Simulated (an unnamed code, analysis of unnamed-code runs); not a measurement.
**Zn3SbN3 (Cm), nudged elastic band: V_Zn hop (2.9 Å) (q = −2)**

Aim: the barrier of one jump in Zn3SbN3 (Cm) at charge −2: V_Zn hop (2.9 Å). The model is a cell of 56 host atoms with 1 Zn taken out; Zn is the atom that moves.

Method: plane-wave PAW DFT, PBEsol; nudged elastic band between two relaxed defect structures at fixed charge in a uniform background, in the unnamed code.

### 1. Set-up

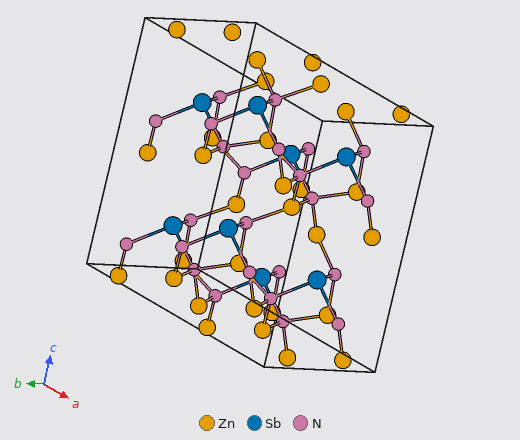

The starting structure, seen slightly off an axis (zinc orange, antimony blue, nitrogen pink). Bonds to atoms that aren't drawn are left out. Some periodic images of atoms are drawn too.

The cell holds 55 atoms: 23 Zn, 8 Sb and 24 N. Its edges and angles: a = 9.402 Å, b = 9.402 Å, c = 11.075 Å, α = 114.5°, β = 114.5°, γ = 88.1°. It derives from Zn3SbN3 (space group Cm). Nearest the centre at fractional (0.733, 0.732, 0.740): N55 at 1.33 Å, Zn51 at 1.44 Å, N26 at 2.51 Å, N41 at 2.51 Å, N54 at 2.59 Å, N53 at 2.60 Å, Zn50 at 2.71 Å, Sb52 at 2.82 Å. The cell carries charge −2.

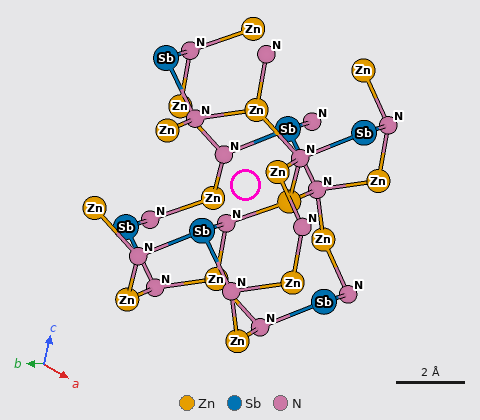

The atoms within 5 Å of the centre. A ring marks the middle of the ideal hop wherever no atom is near it.

Structure file:

```xyz
55
Lattice="6.7597 -6.5343 0.0061 6.7597 6.5343 0.0061 -6.3964 0.0000 9.0407" Properties=species:S:1:pos:R:3 pbc="T T T"
Zn   -0.4041    0.0000    3.9840
Zn    1.6064   -1.4483    2.1727
Zn    1.6064    1.4483    2.1727
Sb    3.1510    0.0000    4.5261
N    -0.0531    1.7319    3.1623
N    -0.0531   -1.7319    3.1623
N     1.4415    0.0000    0.8548
Zn   -3.6023    0.0000    8.5043
Zn   -1.5918   -1.4483    6.6930
Zn   -1.5918    1.4483    6.6930
Sb   -0.0471    0.0000    9.0464
N    -3.2513    1.7319    7.6827
N    -3.2513   -1.7319    7.6827
N    -1.7566    0.0000    5.3751
Zn    2.9758    3.2672    3.9871
Zn    4.9862    1.8189    2.1758
Zn    4.9862    4.7155    2.1758
Sb    6.5309    3.2672    4.5292
N     3.3267    4.9991    3.1654
N     3.3267    1.5352    3.1654
N     4.8214    3.2672    0.8578
Zn   -0.2224    3.2672    8.5074
Zn    1.7880    1.8189    6.6961
Zn    1.7880    4.7155    6.6961
Sb    3.3327    3.2672    9.0495
N     0.1286    4.9991    7.6857
N     0.1286    1.5352    7.6857
N     1.6232    3.2672    5.3782
Zn    2.9758   -3.2672    3.9871
Zn    4.9862   -4.7155    2.1758
Zn    4.9862   -1.8189    2.1758
Sb    6.5309   -3.2672    4.5292
N     3.3267   -1.5352    3.1654
N     3.3267   -4.9991    3.1654
N     4.8214   -3.2672    0.8578
Zn   -0.2224   -3.2672    8.5074
Zn    1.7880   -4.7155    6.6961
Zn    1.7880   -1.8189    6.6961
Sb    3.3327   -3.2672    9.0495
N     0.1286   -1.5352    7.6857
N     0.1286   -4.9991    7.6857
N     1.6232   -3.2672    5.3782
Zn    6.3557    0.0000    3.9901
Zn    8.3661   -1.4483    2.1788
Zn    8.3661    1.4483    2.1788
Sb    9.9108    0.0000    4.5322
N     6.7066    1.7319    3.1684
N     6.7066   -1.7319    3.1684
N     8.2013    0.0000    0.8609
Zn    3.1575    0.0000    8.5105
Zn    5.1679   -1.4483    6.6992
Sb    6.7126    0.0000    9.0526
N     3.5084    1.7319    7.6888
N     3.5084   -1.7319    7.6888
N     5.0031    0.0000    5.3812
```

The cell's shortest repeat is 9.4 Å.

### 2. Relaxation of the start point, charge −2

A barrier is counted from a minimum, so both ends are relaxed first. Small random displacements break the symmetry of the ideal sites, so that the defect can distort if it gains by it. The charge of −2 is set by the electron count, and a uniform background keeps the cell neutral.

Input file qm2.start/input.yaml:

```yaml
crystal:
  lattice:
    - [6.75971426, -6.53433939, 0.00612541]
    - [6.75971426, 6.53433939, 0.00612541]
    - [-6.39637934, 0.0, 9.04065438]
  atoms:
    - { symbol: Zn, position: [0.17849326, 0.17849326, 0.44043488] }
    - { symbol: Zn, position: [0.34319894, 0.12155238, 0.24001245] }
    - { symbol: Zn, position: [0.12155238, 0.34319894, 0.24001245] }
    - { symbol: Sb, position: [0.46963901, 0.46963901, 0.50000293] }
    - { symbol: "N", position: [0.02893677, 0.29398648, 0.34957044] }
    - { symbol: "N", position: [0.29398648, 0.02893677, 0.34957044] }
    - { symbol: "N", position: [0.15126316, 0.15126316, 0.09434241] }
    - { symbol: Zn, position: [0.17849326, 0.17849326, 0.94043488] }
    - { symbol: Zn, position: [0.34319894, 0.12155238, 0.74001245] }
    - { symbol: Zn, position: [0.12155238, 0.34319894, 0.74001245] }
    - { symbol: Sb, position: [0.46963901, 0.46963901, 1.00000293] }
    - { symbol: "N", position: [0.02893677, 0.29398648, 0.84957044] }
    - { symbol: "N", position: [0.29398648, 0.02893677, 0.84957044] }
    - { symbol: "N", position: [0.15126316, 0.15126316, 0.59434241] }
    - { symbol: Zn, position: [0.17849326, 0.67849326, 0.44043488] }
    - { symbol: Zn, position: [0.34319894, 0.62155238, 0.24001245] }
    - { symbol: Zn, position: [0.12155238, 0.84319894, 0.24001245] }
    - { symbol: Sb, position: [0.46963901, 0.96963901, 0.50000293] }
    - { symbol: "N", position: [0.02893677, 0.79398648, 0.34957044] }
    - { symbol: "N", position: [0.29398648, 0.52893677, 0.34957044] }
    - { symbol: "N", position: [0.15126316, 0.65126316, 0.09434241] }
    - { symbol: Zn, position: [0.17849326, 0.67849326, 0.94043488] }
    - { symbol: Zn, position: [0.34319894, 0.62155238, 0.74001245] }
    - { symbol: Zn, position: [0.12155238, 0.84319894, 0.74001245] }
    - { symbol: Sb, position: [0.46963901, 0.96963901, 1.00000293] }
    - { symbol: "N", position: [0.02893677, 0.79398648, 0.84957044] }
    - { symbol: "N", position: [0.29398648, 0.52893677, 0.84957044] }
    - { symbol: "N", position: [0.15126316, 0.65126316, 0.59434241] }
    - { symbol: Zn, position: [0.67849326, 0.17849326, 0.44043488] }
    - { symbol: Zn, position: [0.84319894, 0.12155238, 0.24001245] }
    - { symbol: Zn, position: [0.62155238, 0.34319894, 0.24001245] }
    - { symbol: Sb, position: [0.96963901, 0.46963901, 0.50000293] }
    - { symbol: "N", position: [0.52893677, 0.29398648, 0.34957044] }
    - { symbol: "N", position: [0.79398648, 0.02893677, 0.34957044] }
    - { symbol: "N", position: [0.65126316, 0.15126316, 0.09434241] }
    - { symbol: Zn, position: [0.67849326, 0.17849326, 0.94043488] }
    - { symbol: Zn, position: [0.84319894, 0.12155238, 0.74001245] }
    - { symbol: Zn, position: [0.62155238, 0.34319894, 0.74001245] }
    - { symbol: Sb, position: [0.96963901, 0.46963901, 1.00000293] }
    - { symbol: "N", position: [0.52893677, 0.29398648, 0.84957044] }
    - { symbol: "N", position: [0.79398648, 0.02893677, 0.84957044] }
    - { symbol: "N", position: [0.65126316, 0.15126316, 0.59434241] }
    - { symbol: Zn, position: [0.67849326, 0.67849326, 0.44043488] }
    - { symbol: Zn, position: [0.84319894, 0.62155238, 0.24001245] }
    - { symbol: Zn, position: [0.62155238, 0.84319894, 0.24001245] }
    - { symbol: Sb, position: [0.96963901, 0.96963901, 0.50000293] }
    - { symbol: "N", position: [0.52893677, 0.79398648, 0.34957044] }
    - { symbol: "N", position: [0.79398648, 0.52893677, 0.34957044] }
    - { symbol: "N", position: [0.65126316, 0.65126316, 0.09434241] }
    - { symbol: Zn, position: [0.67849326, 0.67849326, 0.94043488] }
    - { symbol: Zn, position: [0.84319894, 0.62155238, 0.74001245] }
    - { symbol: Sb, position: [0.96963901, 0.96963901, 1.00000293] }
    - { symbol: "N", position: [0.52893677, 0.79398648, 0.84957044] }
    - { symbol: "N", position: [0.79398648, 0.52893677, 0.84957044] }
    - { symbol: "N", position: [0.65126316, 0.65126316, 0.59434241] }
total_charge: -2
basis:
  ecutwfc: 420
  xc_grid: 2
hamiltonian:
  xc: pbesol
kpoints:
  mp_grid: { grid: [1, 1, 1], shift: [0.25, 0.25, 0.25] }
scf:
  occupations: { method: fixed }
  max_iter: 100
output:
  forces: true
relax:
  f_tol: 0.02
  max_steps: 70
  random_displacement: { amplitude: 0.03, seed: 6479 }
```

Command:

```
$ dft run input.yaml --threads 32 --pin off --max-ram 84787MiB --backend cuda --events-out ev --progress --plain --runs-dir out --max-vram 78GiB
```

Numbers of over 12 decimals in the logs are rounded to 6 here.

The log of the run:

```text
[... repeated set-up lines and file paths are left out, and long positions are rounded to six places ...]
The last accepted step is kept in <dir> (removed where the run ends without a failure and the disk answers)
Engine: dft, aarch64-unknown-linux-gnu
Pseudopotentials: kind: paw
Pseudopotential: Zn, paw, valence charge 12, recommended cutoff 420 eV (normal), Zn.paw
Pseudopotential: Sb, paw, valence charge 15, recommended cutoff 420 eV (normal), Sb.paw
Pseudopotential: N, paw, valence charge 5, recommended cutoff 420 eV (normal), N.paw
Functional definition: PBEsol
  exchange = pbesol_x
  correlation = pbesol_c
[...]
Crystal: 55 atoms, lattice volume = 799.168 Å³
Basis set: ecut = 420 eV, 15649 PW (Γ), exchange–correlation on 128×128×150 points (8 copies of the dense FFT grid, shifted against one another)
Bands: 314, of which v1, the nominal top of the filled ones, is band 259 counted from 1 (258 counted from 0)
Symmetry: 1 space group operations
k-points: 1
Non-local potential: Zn, projectors of the file, l = 0: 2, l = 1: 2, l = 2: 3, l = 3: 1
Non-local potential: Sb, projectors of the file, l = 0: 2, l = 1: 2, l = 2: 2, l = 3: 2
Non-local potential: N, projectors of the file, l = 0: 2, l = 1: 2, l = 2: 1
PAW form: soft (Blöchl's): semilocal exchange-correlation on the pseudo side does not see the compensation charge
PAW frozen core: Zn, regenerated for the run's functional, and the local potential with it (the file was generated under x = pbe(κ = 0.804, μ = 0.219515), c = pbe(β = 0.066725))
PAW frozen core: Sb, regenerated for the run's functional, and the local potential with it (the file was generated under x = pbe(κ = 0.804, μ = 0.219515), c = pbe(β = 0.066725))
PAW frozen core: N, regenerated for the run's functional, and the local potential with it (the file was generated under x = pbe(κ = 0.804, μ = 0.219515), c = pbe(β = 0.066725))
PAW one-centre angular grid: Zn, 590 points (default); XC on 64 Gauss nodes
PAW one-centre angular grid: Sb, 590 points (default); XC on 64 Gauss nodes
PAW one-centre angular grid: N, 110 points (default); XC on 64 Gauss nodes
Initial density: superposition of atomic densities (neutral atoms scaled as one to the charged cell's electrons: chi_scale 0, normalization atom), corrected by the library's trained network
Initial wavefunctions: pseudopotential atomic-orbital guess
[...]
Functional: x = pbesol(κ = 0.804, μ = 0.123457), c = pbesol(β = 0.046)
SCF iter   1: F=—  HF=-135785.131376 eV  |F-HF|=—  |Δ(HF+E_count)|=         —  Δρ=2.61e-2  dr2=4.07e0  ethr=1.77e-3  ⟨swp⟩=5.0  Hψ=1051  notcnv=0  defer=53
preconditioner: auto → Resta (q_TF=auto, 2.538 Å⁻¹)  ε∞=5.6  [insulator: Δε(μ)=1.475 eV  Ē_g=13.890 eV  n_scr=222 (ndim 8)  ℏωp=29.9 eV  f_vac=0.028  ε∞_Penn≈5.6]
SCF iter   2: F=—  HF=-135784.045625 eV  |F-HF|=—  |Δ(HF+E_count)|=    1.09e0  Δρ=5.15e-3  dr2=1.98e-1  ethr=7.85e-4  ⟨swp⟩=2.0  Hψ=536  notcnv=0  defer=52
[...]
SCF iter  10: F=-135783.858656 eV  HF=-135783.858656 eV  |F-HF|=4.67e-7  |Δ(HF+E_count)|=   3.85e-6  Δρ=1.03e-5  dr2=1.47e-6  ethr=1.93e-9  ⟨swp⟩=3.0  Hψ=1040  notcnv=0
SCF 1 converged in 10 iterations: F = -135783.858656 eV  dr2 = 1.47e-6
  greatest PAW one-centre occupation: 0.997 electrons in one spin orbital (limit 2), on the Sb atom at site 3 (counted from 0), in its partial waves of l = 2
relax step   1: F+E_penalty+E_count = -135783.85865610 eV  Δ(F+E_penalty+E_count) = +0.000e0 eV  max|allowed force component| = 1.840e0 eV/Å  Δτ_max = 0.0000 Å  (10 SCF iters, dr2 threshold 1.00e-5 eV, accepted)
[...]
iter 1 solved again at ethr=3.84e-5 eV; its pass at ethr=3.10e-3 eV (dr2=1.99e-1 eV) is discarded
SCF iter   1: F=—  HF=-135784.572765 eV  |F-HF|=—  |Δ(HF+E_count)|=         —  Δρ=5.75e-3  dr2=1.98e-1  ethr=3.84e-5  ⟨swp⟩=2.0  Hψ=1026  notcnv=0  defer=51
SCF iter   2: F=—  HF=-135784.540509 eV  |F-HF|=—  |Δ(HF+E_count)|=   3.23e-2  Δρ=2.68e-3  dr2=5.77e-2  ethr=3.82e-5  ⟨swp⟩=2.0  Hψ=478  notcnv=0  defer=53
[...]
SCF 2 converged in 6 iterations: F = -135784.529960 eV  dr2 = 3.66e-5
[...]
SCF 3 converged in 7 iterations: F = -135784.727117 eV  dr2 = 1.03e-5
[...]
SCF 4 converged in 7 iterations: F = -135784.757008 eV  dr2 = 6.31e-6
[...]
SCF 5 converged in 6 iterations: F = -135784.787157 eV  dr2 = 3.70e-6
[...]
SCF 6 converged in 6 iterations: F = -135784.787705 eV  dr2 = 1.84e-6
[...]
SCF 7 converged in 6 iterations: F = -135784.792199 eV  dr2 = 6.00e-7
[...]
SCF 8 converged in 4 iterations: F = -135784.792199 eV  dr2 = 8.28e-9
[...]
SCF converged after 4 iterations
[...]
max |Σ_I F_I| component: 9.75e-6 eV/Å
--- Relaxed structure (8 steps of the walk, 8 accepted, 0 SCFs on fresh bases) ---
  F+E_penalty+E_count = -135784.79219933 eV   max|allowed force component| = 9.345e-3 eV/Å
  atoms:
    - { symbol: Zn, position: [0.180557, 0.177386, 0.438638] }
    - { symbol: Zn, position: [0.346779, 0.110484, 0.233286] }
    [... 1 atom left out ...]
    - { symbol: Sb, position: [0.477653, 0.473015, 0.504154] }
    [... 21 atoms left out ...]
    - { symbol: N, position: [0.026853, 0.794730, 0.853045] }
    [... 14 atoms left out ...]
    - { symbol: N, position: [0.807607, 0.045769, 0.858363] }
    [... 1 atom left out ...]
    - { symbol: Zn, position: [0.679787, 0.676733, 0.439068] }
    [... 6 atoms left out ...]
    - { symbol: Zn, position: [0.674045, 0.685434, 0.939855] }
    - { symbol: Zn, position: [0.830715, 0.637019, 0.747617] }
    - { symbol: Sb, position: [0.964292, 0.976218, 0.998998] }
    - { symbol: N, position: [0.523067, 0.798798, 0.858860] }
    - { symbol: N, position: [0.791503, 0.532044, 0.855039] }
    - { symbol: N, position: [0.657617, 0.639334, 0.585092] }
```

It took 4.4 s on 1 × NVIDIA GB200 with 32 threads of Arm Neoverse V2, shared host; peak memory 1.3 GiB.

Relaxation path:

```
step  energy less that of the first step (eV)  largest force component (eV/Å)
   1                                   0.0000                          1.8403
   2                                  -0.6713                          0.8131
   3                                  -0.8685                          0.2988
   4                                  -0.8984                          0.2068
   5                                  -0.9285                          0.1040
   6                                  -0.9290                          0.0885
   7                                  -0.9335                          0.0094
   8                                  -0.9335                          0.0093
```

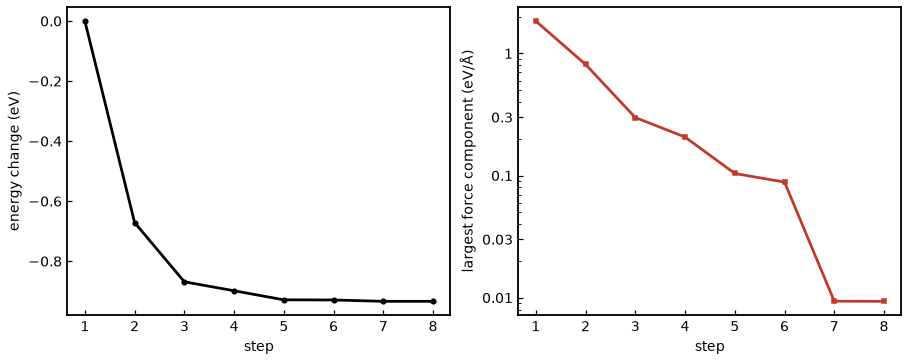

Energy and largest force along the relaxation.

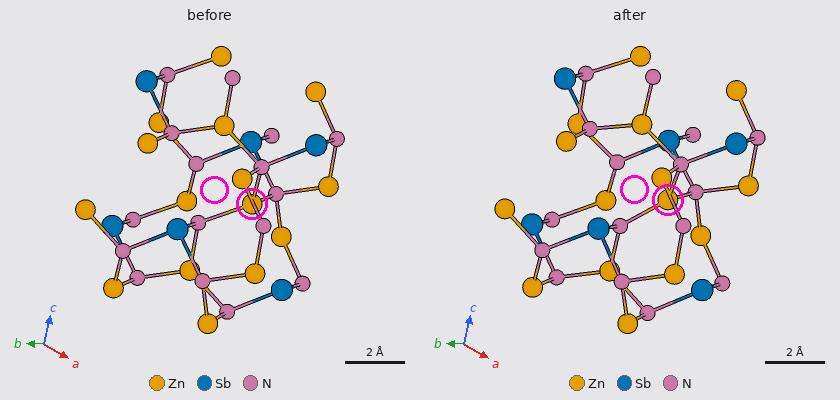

Before and after: the atoms that start within 5 Å of the centre. Zn51, which moves most, is ringed if it is among them. A ring with no atom in it marks the middle of the ideal hop.

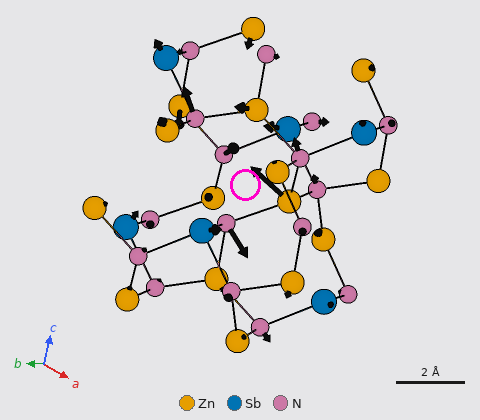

Displacements in the relaxation from the typed sites near the centre, exaggerated, the mean shift taken out; the longest in the cell stands for 0.19 Å. A ring marks the middle of the ideal hop wherever no atom is near it.

The atoms that moved most (Å, from the sites as typed, ahead of the random displacement, the mean shift of all atoms taken out):

```
atom      dx      dy      dz  length
Zn51  -0.026   0.180   0.065   0.193
 N41   0.153   0.018   0.076   0.171
 N55   0.024  -0.122  -0.087   0.152
Zn36  -0.098  -0.058  -0.100   0.151
 N53  -0.064   0.067   0.080   0.123
 Zn2  -0.005  -0.098  -0.064   0.118
Sb52   0.018   0.075  -0.013   0.078
Zn50   0.023   0.072  -0.009   0.076
```

Neighbours of Zn51 at the end:

```
atom  distance (Å)
 N55         1.868
 N54         1.972
 N26         1.981
Zn50         2.943
Zn22         2.991
Sb52         3.083
 Sb4         3.184
Zn43         3.291
Sb32         3.313
```

Read from the output:

```yaml
free_energy: -135784.7922 eV
r_m_s_move_of_the_farther_half_of_the_atoms: 0.04012 Å
largest_move_from_the_ideal_geometry_of_this_structure_a_common_shift_of_the_far_atoms_taken_out: 0.2069 Å
```

The relaxation gained 0.934 eV and ended with a largest force component of 0.0093 eV/Å.

(Continued in part 2 of 4.)

[Logs are printed without paths, hosts, clocks, repeated set-up lines and the standing remarks that a program may print on its own settings, such as how far it seeks lower states.]

[Hosts, paths, dates, database ids (printed as entryN), source tags and the programs' standing remarks are cut or masked in the printed files.]
